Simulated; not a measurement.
# LiHO monolayer from above and from the side

LiHO monolayer; a = 3.583 Å in the plane. Cell and atoms were relaxed with PBE.

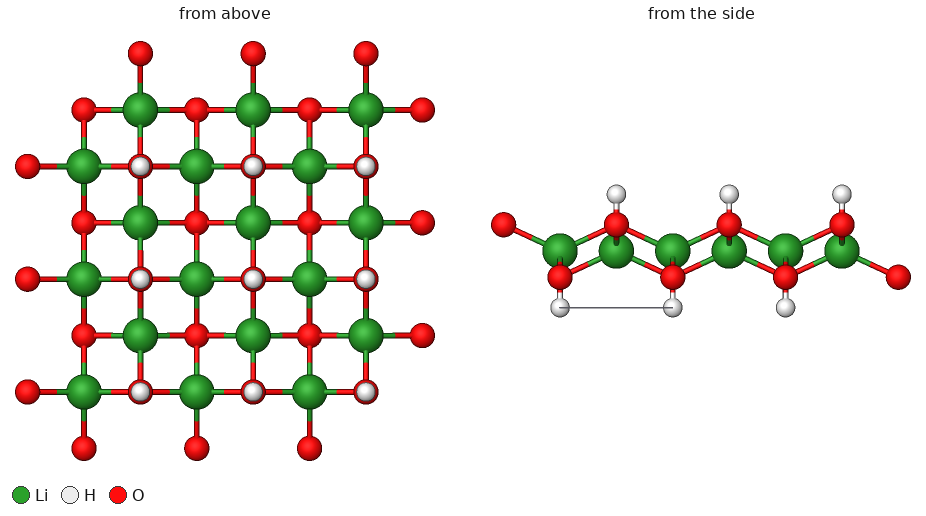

From bottom to top the planes hold H, O, Li, O, H, and the layer measures 3.60 Å from the lowest to the highest nuclei. Each Li has four O neighbours, 1.98 Å away. Each H has one O neighbour, 0.97 Å away.

Cost of the run (cell relaxation, PBE, LiHO, 6 atoms, k-mesh 10×10×1, cutoff 420 eV): 29 s of wall time on 4 threads of Arm Neoverse V1, shared host.
